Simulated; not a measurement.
# CHN (triplet): wB97M-V, B2PLYP over vertical spin and charge gaps, def2-QZVPP

How well do these functionals follow the top wave-function level for CHN (triplet) over vertical spin and charge gaps?

The runs use an electronic-structure code, Gaussian basis; def2-QZVPP, all electrons in the functionals, frozen cores in the correlation of double hybrids and RPA.

Plan: wB97M-V, B2PLYP, at charge 0, triplet; charge 0, singlet; charge 0, quintet; charge 1, doublet; charge 1, quartet.

2 further runs of the same task are left out: 2 set aside as unsound or not needed.

**1. The geometry**

The geometry is a PBE0/def2-TZVP stationary point (not a proven minimum).

3 atoms, charge 0, spin multiplicity 3.

Atoms are counted from 1 here; the program's logs count them from 0.

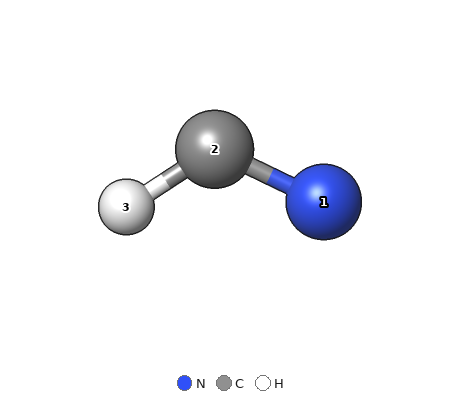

The structure; nitrogen blue, carbon grey, hydrogen white; atoms are numbered from 1 in the order of the file.

No dispersion term is added; wB97M-V holds VV10 nonlocal correlation.

The geometry shown and the zero of energy belong to the point charge 0, triplet. The yardstick, UCCSD(T), and other wave-function levels (R restricted, U unrestricted, valence and pair active spaces) come from earlier runs.

**2. wB97M-V, charge 0, triplet**

Input file in.yaml:

```yaml
crystal:
  periodic: [false, false, false]
  atoms:
    - {symbol: N, position_ang: [0.000000, 0.079164, 0.632274]}
    - {symbol: C, position_ang: [0.000000, -0.149608, -0.623475]}
    - {symbol: H, position_ang: [0.000000, 0.682652, -1.356932]}
basis:
  gaussian: {orbitals: "def2-QZVPP.json"}
magnetization: {spin_polarized: true, initial_magnetization: 2}
hamiltonian: {xc: {name: wB97M-V}}
output: {orbitals: {seedname: orbitals}}
```

Started as:

```sh
dft run in.yaml --threads 1 --pin off --events-out ev --progress --plain --max-ram 2393MiB
```

What it wrote:

```text
Functional definition: wB97M-V
  name "wB97M-V"
  cite "Mardirossian & Head-Gordon, J. Chem. Phys. 144, 214110 (2016) doi:10.1063/1.4952647"
  cite "Becke, J. Chem. Phys. 107, 8554 (1997) doi:10.1063/1.475007"
  cite "Vydrov & Van Voorhis, J. Chem. Phys. 133, 244103 (2010) doi:10.1063/1.3521275"
  # Of w^i u^j: cxij and so on, Table III.
  parameter omega = 0.3/bohr
  parameter cx = 0.15
  parameter cx01 = 1.007
  parameter cx10 = 0.259
  parameter css00 = 0.443
  parameter css04 = -1.437
  parameter css10 = -4.535
  parameter css20 = -3.390
  parameter css43 = 4.278
  parameter cos00 = 1.000
  parameter cos10 = 1.358
  parameter cos20 = 2.924
  parameter cos21 = -8.812
  parameter cos60 = -1.390
  parameter cos61 = 9.142
  parameter b = 6.0
  parameter c = 0.01
  gx(w, u) = 1 - cx + cx01*u + cx10*w
  gss(w, u) = css00 + css04*u^4 + css10*w + css20*w^2 + css43*w^4*u^3
  gos(w, u) = cos00 + cos10*w + (cos20 + cos21*u)*w^2 + (cos60 + cos61*u)*w^6
  exchange = spin_sum(e_x_unif_sr(omega)*gx(b97_w, b97_u_x)) + cx*exact_x_sr(omega) + exact_x_lr(omega)
  correlation = spin_sum(e_c_pw_mod_same_spin*gss(b97_w, b97_u_same))
      + integral(e_c_pw_mod_opposite_spin*gos(b97_w_opposite, b97_u_opposite)) + vv10(b, c)
404 factors; their error is unknown
104 factors; integrals over basis functions are off by at most 2.0e-5 eV
mean field evaluation 1: about -2536.4873 eV, gradient 1.5e1 eV
mean field evaluation 2: about -2536.7387 eV, gradient 1.4e1 eV
mean field evaluation 4: about -2537.5711 eV, gradient 1.1e0 eV
mean field evaluation 8: about -2537.6446 eV, gradient 2.0e-1 eV
mean field evaluation 16: about -2537.6456 eV, gradient 1.1e-3 eV
mean field -2537.64560961 eV, -93.2567560751 hartree, gradient 2.0e-5 eV, S^2 2.002953; 1 other end points of the search recorded, 0 dependent functions left out
reference -2537.64564581 eV, -93.2567574055 hartree; 8, 6 occupied and 136, 138 virtual orbitals, 404 factors
Total energy: -2537.64564581 eV, -93.2567574055 hartree
```

It took 12 s on 1 thread of Arm Neoverse V2, shared host; peak memory 0.28 GiB.

From the report: ⟨S²⟩ of the determinant 2.003 (pure triplet: 2.00).

**3. wB97M-V, charge 0, singlet**

in.yaml: that of step 2 with these lines changed.

```diff
@@ -8,3 +8,3 @@
   gaussian: {orbitals: "def2-QZVPP.json"}
-magnetization: {spin_polarized: true, initial_magnetization: 2}
+magnetization: {spin_polarized: true, initial_magnetization: 0}
 hamiltonian: {xc: {name: wB97M-V}}
```

Same command.

What it wrote:

```text
Functional definition: wB97M-V
  name "wB97M-V"
  cite "Mardirossian & Head-Gordon, J. Chem. Phys. 144, 214110 (2016) doi:10.1063/1.4952647"
  cite "Becke, J. Chem. Phys. 107, 8554 (1997) doi:10.1063/1.475007"
  cite "Vydrov & Van Voorhis, J. Chem. Phys. 133, 244103 (2010) doi:10.1063/1.3521275"
  # Of w^i u^j: cxij and so on, Table III.
  parameter omega = 0.3/bohr
  parameter cx = 0.15
  parameter cx01 = 1.007
  parameter cx10 = 0.259
  parameter css00 = 0.443
  parameter css04 = -1.437
  parameter css10 = -4.535
  parameter css20 = -3.390
  parameter css43 = 4.278
  parameter cos00 = 1.000
  parameter cos10 = 1.358
  parameter cos20 = 2.924
  parameter cos21 = -8.812
  parameter cos60 = -1.390
  parameter cos61 = 9.142
  parameter b = 6.0
  parameter c = 0.01
  gx(w, u) = 1 - cx + cx01*u + cx10*w
  gss(w, u) = css00 + css04*u^4 + css10*w + css20*w^2 + css43*w^4*u^3
  gos(w, u) = cos00 + cos10*w + (cos20 + cos21*u)*w^2 + (cos60 + cos61*u)*w^6
  exchange = spin_sum(e_x_unif_sr(omega)*gx(b97_w, b97_u_x)) + cx*exact_x_sr(omega) + exact_x_lr(omega)
  correlation = spin_sum(e_c_pw_mod_same_spin*gss(b97_w, b97_u_same))
      + integral(e_c_pw_mod_opposite_spin*gos(b97_w_opposite, b97_u_opposite)) + vv10(b, c)
404 factors; their error is unknown
104 factors; integrals over basis functions are off by at most 2.0e-5 eV
mean field evaluation 1: about -2538.8954 eV, gradient 2.2e1 eV
mean field evaluation 2: about -2536.3217 eV, gradient 3.4e1 eV
mean field evaluation 4: about -2540.9896 eV, gradient 9.2e-1 eV
mean field evaluation 8: about -2540.9974 eV, gradient 2.3e-2 eV
mean field evaluation 16: about -2540.9974 eV, gradient 2.8e-5 eV
mean field -2540.99741138 eV, -93.3799325182 hartree, gradient 2.8e-5 eV, S^2 0.000000; 1 other end points of the search recorded, 0 dependent functions left out
reference -2540.99744710 eV, -93.3799338310 hartree; 7, 7 occupied and 137, 137 virtual orbitals, 404 factors
Total energy: -2540.99744710 eV, -93.3799338310 hartree
```

Run time: 6.5 s. Hardware: 1 thread of Arm Neoverse V2, shared host.

From the report: ⟨S²⟩ of the determinant 0.000 (pure singlet: 0.00).

From charge 0, triplet: -323.4 kJ/mol.

**4. wB97M-V, charge 0, quintet**

in.yaml: that of step 3 with these lines changed.

```diff
@@ -8,3 +8,3 @@
   gaussian: {orbitals: "def2-QZVPP.json"}
-magnetization: {spin_polarized: true, initial_magnetization: 0}
+magnetization: {spin_polarized: true, initial_magnetization: 4}
 hamiltonian: {xc: {name: wB97M-V}}
```

The command is unchanged.

What it wrote:

```text
Functional definition: wB97M-V
  name "wB97M-V"
  cite "Mardirossian & Head-Gordon, J. Chem. Phys. 144, 214110 (2016) doi:10.1063/1.4952647"
  cite "Becke, J. Chem. Phys. 107, 8554 (1997) doi:10.1063/1.475007"
  cite "Vydrov & Van Voorhis, J. Chem. Phys. 133, 244103 (2010) doi:10.1063/1.3521275"
  # Of w^i u^j: cxij and so on, Table III.
  parameter omega = 0.3/bohr
  parameter cx = 0.15
  parameter cx01 = 1.007
  parameter cx10 = 0.259
  parameter css00 = 0.443
  parameter css04 = -1.437
  parameter css10 = -4.535
  parameter css20 = -3.390
  parameter css43 = 4.278
  parameter cos00 = 1.000
  parameter cos10 = 1.358
  parameter cos20 = 2.924
  parameter cos21 = -8.812
  parameter cos60 = -1.390
  parameter cos61 = 9.142
  parameter b = 6.0
  parameter c = 0.01
  gx(w, u) = 1 - cx + cx01*u + cx10*w
  gss(w, u) = css00 + css04*u^4 + css10*w + css20*w^2 + css43*w^4*u^3
  gos(w, u) = cos00 + cos10*w + (cos20 + cos21*u)*w^2 + (cos60 + cos61*u)*w^6
  exchange = spin_sum(e_x_unif_sr(omega)*gx(b97_w, b97_u_x)) + cx*exact_x_sr(omega) + exact_x_lr(omega)
  correlation = spin_sum(e_c_pw_mod_same_spin*gss(b97_w, b97_u_same))
      + integral(e_c_pw_mod_opposite_spin*gos(b97_w_opposite, b97_u_opposite)) + vv10(b, c)
404 factors; their error is unknown
104 factors; integrals over basis functions are off by at most 2.0e-5 eV
mean field evaluation 1: about -2532.1740 eV, gradient 1.3e1 eV
mean field evaluation 2: about -2532.8651 eV, gradient 5.3e0 eV
mean field evaluation 4: about -2533.0571 eV, gradient 7.3e-1 eV
mean field evaluation 8: about -2533.0979 eV, gradient 1.8e-1 eV
mean field evaluation 16: about -2533.0979 eV, gradient 1.4e-4 eV
mean field -2533.09789427 eV, -93.0896306190 hartree, gradient 5.7e-5 eV, S^2 6.005511; 0 other end points of the search recorded, 0 dependent functions left out
reference -2533.09792964 eV, -93.0896319188 hartree; 9, 5 occupied and 135, 139 virtual orbitals, 404 factors
Total energy: -2533.09792964 eV, -93.0896319188 hartree
```

Run time: 5.5 s. Hardware: 1 thread of Arm Neoverse V2, shared host.

From the report: ⟨S²⟩ of the determinant 6.006 (pure quintet: 6.00).

From charge 0, triplet: +438.8 kJ/mol.

**5. wB97M-V, charge 1, doublet**

in.yaml: that of step 4 with these lines changed.

```diff
@@ -8,3 +8,4 @@
   gaussian: {orbitals: "def2-QZVPP.json"}
-magnetization: {spin_polarized: true, initial_magnetization: 4}
+total_charge: 1
+magnetization: {spin_polarized: true, initial_magnetization: 1}
 hamiltonian: {xc: {name: wB97M-V}}
```

The command is unchanged.

What it wrote:

```text
Functional definition: wB97M-V
  name "wB97M-V"
  cite "Mardirossian & Head-Gordon, J. Chem. Phys. 144, 214110 (2016) doi:10.1063/1.4952647"
  cite "Becke, J. Chem. Phys. 107, 8554 (1997) doi:10.1063/1.475007"
  cite "Vydrov & Van Voorhis, J. Chem. Phys. 133, 244103 (2010) doi:10.1063/1.3521275"
  # Of w^i u^j: cxij and so on, Table III.
  parameter omega = 0.3/bohr
  parameter cx = 0.15
  parameter cx01 = 1.007
  parameter cx10 = 0.259
  parameter css00 = 0.443
  parameter css04 = -1.437
  parameter css10 = -4.535
  parameter css20 = -3.390
  parameter css43 = 4.278
  parameter cos00 = 1.000
  parameter cos10 = 1.358
  parameter cos20 = 2.924
  parameter cos21 = -8.812
  parameter cos60 = -1.390
  parameter cos61 = 9.142
  parameter b = 6.0
  parameter c = 0.01
  gx(w, u) = 1 - cx + cx01*u + cx10*w
  gss(w, u) = css00 + css04*u^4 + css10*w + css20*w^2 + css43*w^4*u^3
  gos(w, u) = cos00 + cos10*w + (cos20 + cos21*u)*w^2 + (cos60 + cos61*u)*w^6
  exchange = spin_sum(e_x_unif_sr(omega)*gx(b97_w, b97_u_x)) + cx*exact_x_sr(omega) + exact_x_lr(omega)
  correlation = spin_sum(e_c_pw_mod_same_spin*gss(b97_w, b97_u_same))
      + integral(e_c_pw_mod_opposite_spin*gos(b97_w_opposite, b97_u_opposite)) + vv10(b, c)
404 factors; their error is unknown
104 factors; integrals over basis functions are off by at most 2.0e-5 eV
mean field evaluation 1: about -2523.8118 eV, gradient 3.3e1 eV
mean field evaluation 2: about -2517.3511 eV, gradient 5.0e1 eV
mean field evaluation 4: about -2528.1045 eV, gradient 1.1e0 eV
mean field evaluation 8: about -2528.1556 eV, gradient 1.3e-1 eV
mean field evaluation 16: about -2528.1589 eV, gradient 1.0e-3 eV
mean field evaluation 32: about -2528.0340 eV, gradient 3.9e0 eV
mean field -2528.15886256 eV, -92.9081245516 hartree, gradient 5.1e-6 eV, S^2 0.767393; 1 other end points of the search recorded, 0 dependent functions left out
reference -2528.15889383 eV, -92.9081257005 hartree; 7, 6 occupied and 137, 138 virtual orbitals, 404 factors
Total energy: -2528.15889383 eV, -92.9081257005 hartree
```

Run time: 13 s. Hardware: 1 thread of Arm Neoverse V2, shared host; peak memory 0.28 GiB.

From the report: ⟨S²⟩ of the determinant 0.767 (pure doublet: 0.75).

From charge 0, triplet: +915.3 kJ/mol.

**6. wB97M-V, charge 1, quartet**

in.yaml: that of step 5 with these lines changed.

```diff
@@ -9,3 +9,3 @@
 total_charge: 1
-magnetization: {spin_polarized: true, initial_magnetization: 1}
+magnetization: {spin_polarized: true, initial_magnetization: 3}
 hamiltonian: {xc: {name: wB97M-V}}
```

The command is unchanged.

What it wrote:

```text
Functional definition: wB97M-V
  name "wB97M-V"
  cite "Mardirossian & Head-Gordon, J. Chem. Phys. 144, 214110 (2016) doi:10.1063/1.4952647"
  cite "Becke, J. Chem. Phys. 107, 8554 (1997) doi:10.1063/1.475007"
  cite "Vydrov & Van Voorhis, J. Chem. Phys. 133, 244103 (2010) doi:10.1063/1.3521275"
  # Of w^i u^j: cxij and so on, Table III.
  parameter omega = 0.3/bohr
  parameter cx = 0.15
  parameter cx01 = 1.007
  parameter cx10 = 0.259
  parameter css00 = 0.443
  parameter css04 = -1.437
  parameter css10 = -4.535
  parameter css20 = -3.390
  parameter css43 = 4.278
  parameter cos00 = 1.000
  parameter cos10 = 1.358
  parameter cos20 = 2.924
  parameter cos21 = -8.812
  parameter cos60 = -1.390
  parameter cos61 = 9.142
  parameter b = 6.0
  parameter c = 0.01
  gx(w, u) = 1 - cx + cx01*u + cx10*w
  gss(w, u) = css00 + css04*u^4 + css10*w + css20*w^2 + css43*w^4*u^3
  gos(w, u) = cos00 + cos10*w + (cos20 + cos21*u)*w^2 + (cos60 + cos61*u)*w^6
  exchange = spin_sum(e_x_unif_sr(omega)*gx(b97_w, b97_u_x)) + cx*exact_x_sr(omega) + exact_x_lr(omega)
  correlation = spin_sum(e_c_pw_mod_same_spin*gss(b97_w, b97_u_same))
      + integral(e_c_pw_mod_opposite_spin*gos(b97_w_opposite, b97_u_opposite)) + vv10(b, c)
404 factors; their error is unknown
104 factors; integrals over basis functions are off by at most 2.0e-5 eV
mean field evaluation 1: about -2523.0917 eV, gradient 2.1e1 eV
mean field evaluation 2: about -2524.1807 eV, gradient 1.3e1 eV
mean field evaluation 4: about -2524.8927 eV, gradient 8.6e-1 eV
mean field evaluation 8: about -2524.9422 eV, gradient 1.6e-1 eV
mean field evaluation 16: about -2524.9412 eV, gradient 6.1e-4 eV
mean field -2524.94119442 eV, -92.7898774283 hartree, gradient 4.2e-5 eV, S^2 3.752966; 1 other end points of the search recorded, 0 dependent functions left out
reference -2524.94122627 eV, -92.7898785987 hartree; 8, 5 occupied and 136, 139 virtual orbitals, 404 factors
Total energy: -2524.94122627 eV, -92.7898785987 hartree
```

Run time: 12 s. Hardware: 1 thread of Arm Neoverse V2, shared host; peak memory 0.27 GiB.

From the report: ⟨S²⟩ of the determinant 3.753 (pure quartet: 3.75).

From charge 0, triplet: +1225.8 kJ/mol.

(Continued in part 2 of 2.)
